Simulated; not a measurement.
# Phonon branches of Rb

Rb (space group Im3̄m, No. 229); a = 5.677 Å. Frequencies computed with PBE from force constants that density-functional perturbation theory gave on 6 × 6 × 6 wavevectors (a plane-wave cutoff of 544 eV and 12 × 12 × 12 k-points). The density of states is smoothed a little.

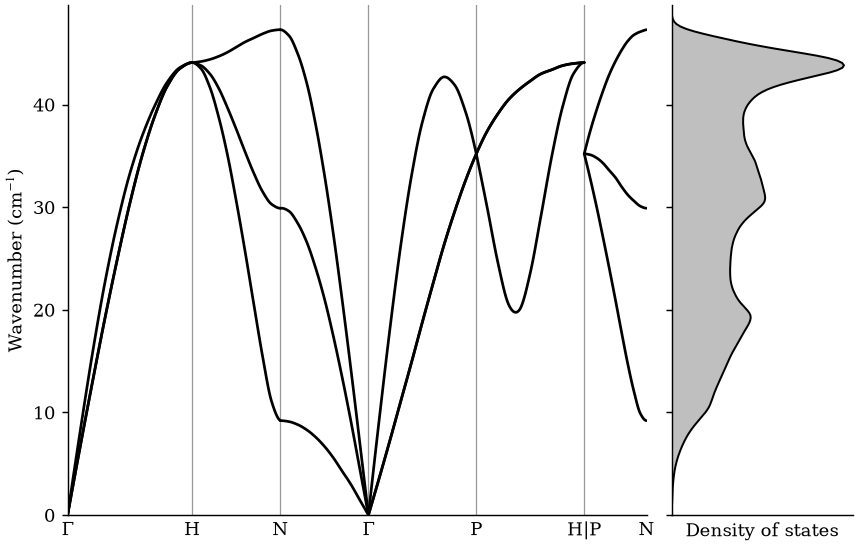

One atom in the primitive cell leaves just the three acoustic branches. The top of the dispersion is 47.3 cm⁻¹, reached at N. The density of states peaks near 44.0 cm⁻¹; half of all modes lie below 32.0 cm⁻¹. Along Γ–P, for example, the two lowest branches coincide: they are the transverse acoustic pair, which reaches 35.2 cm⁻¹ at P. The slopes of the acoustic branches next to Γ give speeds of sound towards H of 1.1 km/s for the two transverse waves and 1.4 km/s for the longitudinal one.

Measured cost: 13 min on 16 threads of Arm Neoverse N1, shared host (DFPT phonons and electron-phonon coupling, PBE, Rb, 1 atom, k-mesh 12×12×12, cutoff 544.2 eV, q-mesh 6×6×6).
